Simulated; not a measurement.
# Al(NH3)2H3 (AlN₂H₉): reading failed and doubtful runs

2 inputs were typed for Al(NH3)2H3 (AlN₂H₉). Each is run as it stands; the log then has to tell whether the result can be used.

Program: an electronic-structure code, Gaussian basis. Level of theory: the settings change from run to run. These are calculated values, not measurements.

## Step 1: The geometry

An earlier PBE-D4/def2-SVP relaxation fixed the geometry.

12 atoms, charge 0, spin multiplicity 1.

Atoms are counted from 1 here; the program's logs count them from 0.

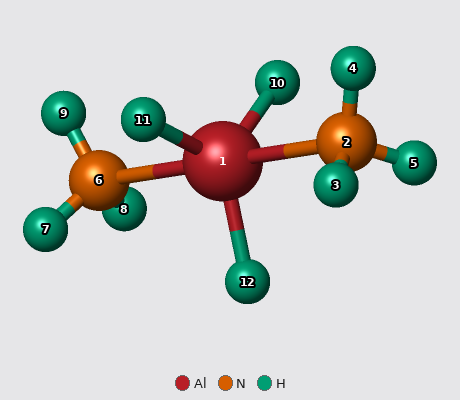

The structure; aluminium red, nitrogen orange, hydrogen teal; atoms are numbered from 1 in the order of the file.

## Step 2: Try 1

in.yaml reads:

```yaml
crystal:
  periodic: [false, false, false]
  atoms:
    - {symbol: Al, position_ang: [-0.107701, 0.036954, -0.093106]}
    - {symbol: N, position_ang: [-0.059927, 0.069487, 2.225779]}
    - {symbol: H, position_ang: [-0.834012, -0.141730, 2.599364]}
    - {symbol: H, position_ang: [0.577944, 0.668505, 2.457633]}
    - {symbol: H, position_ang: [0.499107, -0.798593, 2.681848]}
    - {symbol: N, position_ang: [-0.124709, 0.053613, -2.290931]}
    - {symbol: H, position_ang: [-0.937417, 0.201316, -2.545304]}
    - {symbol: H, position_ang: [0.477025, -0.888516, -2.538598]}
    - {symbol: H, position_ang: [0.436305, 0.832151, -2.452215]}
    - {symbol: H, position_ang: [1.664073, -0.051202, -0.067918]}
    - {symbol: H, position_ang: [-0.933522, 1.381323, -0.081111]}
    - {symbol: H, position_ang: [-0.990348, -1.594433, 0.009563]}
basis:
  gaussian: {orbitals: "6-31++G**", point_charges: [{charge: 2.00, position_ang: [5.949, 0.991, -0.281]}]}
hamiltonian: {xc: {name: HF}}
scf: {lower_state_search: light}
relax: {f_tol: 0.001, max_steps: 3}
```

Started as:

```sh
$ dft run in.yaml --threads 4 --pin off --events-out ev --progress --plain --max-ram 3916MiB
```

Output:

```text
Functional definition: HF
  name "HF"
  cite "Fock, Z. Phys. 61, 126 (1930) doi:10.1007/BF01340294"
  parent pbe
  exchange = exact_x
  correlation = 0
1146 factors; integrals over basis functions are off by at most 3.4e-4 eV
mean field evaluation 1: about -9681.9774 eV, gradient 4.6e1 eV
mean field evaluation 2: about -9682.0608 eV, gradient 4.6e1 eV
mean field evaluation 4: about -9686.6328 eV, gradient 3.1e0 eV
mean field evaluation 8: about -9686.6835 eV, gradient 1.3e-1 eV
mean field -9686.68365327 eV, -355.9790583878 hartree, gradient 6.0e-5 eV, S^2 0.000000; 0 other end points of the search recorded, 0 dependent functions left out
the calculation of the forces begins
reference -9686.68365327 eV, -355.9790583878 hartree; 18, 18 occupied and 97, 97 virtual orbitals, 1146 factors
relax step   1: F+E_penalty+E_count = -9686.68365327 eV  Δ(F+E_penalty+E_count) = +0.000e0 eV  max|allowed force component| = 1.297e1 eV/Å  Δτ_max = 0.0000 Å  (34 SCF iters, accepted)
these checks for a lower state are left out or cut short: starts, cluster_reference, orbital_swaps, neighbouring_geometries, increment
1146 factors; integrals over basis functions are off by at most 9.0e-4 eV
mean field evaluation 16: about -9689.6883 eV, gradient 3.1e-1 eV
mean field -9689.68863323 eV, -356.0894893645 hartree, gradient 6.3e-5 eV, S^2 0.000000; 0 other end points of the search recorded, 0 dependent functions left out
the calculation of the forces begins
reference -9689.68863323 eV, -356.0894893645 hartree; 18, 18 occupied and 97, 97 virtual orbitals, 1146 factors
relax step   2: F+E_penalty+E_count = -9689.68863323 eV  Δ(F+E_penalty+E_count) = -3.005e0 eV  max|allowed force component| = 3.473e0 eV/Å  Δτ_max = 0.1946 Å  (36 SCF iters, accepted)
these checks for a lower state are left out or cut short: starts, cluster_reference, orbital_swaps, neighbouring_geometries, increment
1146 factors; integrals over basis functions are off by at most 1.1e-3 eV
mean field -9690.16591234 eV, -356.1070290480 hartree, gradient 1.7e-5 eV, S^2 0.000000; 0 other end points of the search recorded, 0 dependent functions left out
the calculation of the forces begins
reference -9690.16591234 eV, -356.1070290480 hartree; 18, 18 occupied and 97, 97 virtual orbitals, 1146 factors
relax step   3: F+E_penalty+E_count = -9690.16591234 eV  Δ(F+E_penalty+E_count) = -4.773e-1 eV  max|allowed force component| = 8.048e-1 eV/Å  Δτ_max = 0.1945 Å  (33 SCF iters, accepted)
Error: geometry relaxation did not converge after 3 steps: max|allowed force component| = 8.05e-1 eV/Å (threshold 1.0e-3). Raise `relax.max_steps` over both its present limit and 3, loosen `relax.f_tol`, or start from a geometry closer to equilibrium. Where this run's directory can be resumed (`checkpoint.write`), a resume goes on for up to `relax.max_steps` more
```

It took 2.3 s on 4 threads of Arm Neoverse V2, shared host.

Diagnosis: The run did not converge. The relaxation is allowed too few steps for its threshold. The start was also shaken off the relaxed geometry, so there is far to go. Fix: raise relax.max_steps, and remove the point charge.

## Step 3: Try 2

in.yaml reads:

```yaml
crystal:
  periodic: [false, false, false]
  atoms:
    - {symbol: Al, position_ang: [0.000025, 0.000666, 0.000026]}
    - {symbol: N, position_ang: [-0.003057, -0.016541, 2.190562]}
    - {symbol: H, position_ang: [-0.960599, -0.008549, 2.567678]}
    - {symbol: H, position_ang: [0.484694, 0.803649, 2.575982]}
    - {symbol: H, position_ang: [0.465472, -0.854020, 2.562303]}
    - {symbol: N, position_ang: [-0.903426, 0.090253, -2.569505]}
    - {symbol: H, position_ang: [-0.953426, 0.040253, -2.569505]}
    - {symbol: H, position_ang: [0.463211, -0.820704, -2.573876]}
    - {symbol: H, position_ang: [0.500527, 0.836752, -2.562654]}
    - {symbol: H, position_ang: [1.636142, -0.024590, 0.001906]}
    - {symbol: H, position_ang: [-0.795940, 1.430243, 0.009646]}
    - {symbol: H, position_ang: [-0.840170, -1.403395, -0.011522]}
basis:
  gaussian: {orbitals: def2-SVPD}
hamiltonian: {xc: {name: r2SCANh}, dispersion: d4}
scf: {omitted_lower_state_checks: [starts]}
```

Same command.

Output, shortened:

```text
Functional definition: r2SCANh
  name "r2SCANh"
  cite "Bursch, Neugebauer, Ehlert & Grimme, J. Chem. Phys. 156, 134105 (2022) doi:10.1063/5.0086040"
  cite "Furness, Kaplan, Ning, Perdew & Sun, J. Phys. Chem. Lett. 11, 8208 (2020) doi:10.1021/acs.jpclett.0c02405"
  cite "Furness, Kaplan, Ning, Perdew & Sun, J. Phys. Chem. Lett. 11, 9248 (2020) doi:10.1021/acs.jpclett.0c03077"
  parent r2scan
[...]
1155 factors; their error is unknown
[...]
mean field -8712.49247823 eV, -320.1781930354 hartree, gradient 2.9e-5 eV, S^2 0.000000; 0 other end points of the search recorded, 0 dependent functions left out
reference -8712.49249399 eV, -320.1781936146 hartree; 18, 18 occupied and 118, 118 virtual orbitals, 1155 factors
Total energy: -8712.57018290 eV, -320.1810486293 hartree
Checks for a lower state left out: starts
```

It took 2.6 s on 4 threads of Arm Neoverse V2, shared host.

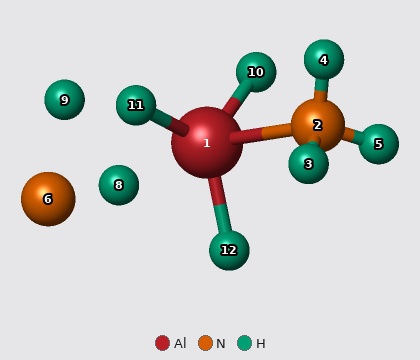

The geometry of this input.

**Diagnosis.** The run converged, but a converged run isn't a right one. One atom was put on top of another. The shortest distance is 0.07 Å (N6–H7), against 1.03 Å in the relaxed molecule. Its energy is no property of the relaxed molecule. To mend it, restore the atom's position.

## Step 4: How the tries ended

| try | level | ended | cause | time |
| --- | --- | --- | --- | --- |
| 1 | HF/6-31++G** | not converged | the relaxation is allowed too few steps for its threshold | 2.3 s |
| 2 | r2SCANh/def2-SVPD | converged | one atom was put on top of another | 2.6 s |

In words: 1 not converged, 1 converged. The dangerous case is the input that converges on a wrong geometry, charge, spin, basis or grid: often only a look at the input shows it.
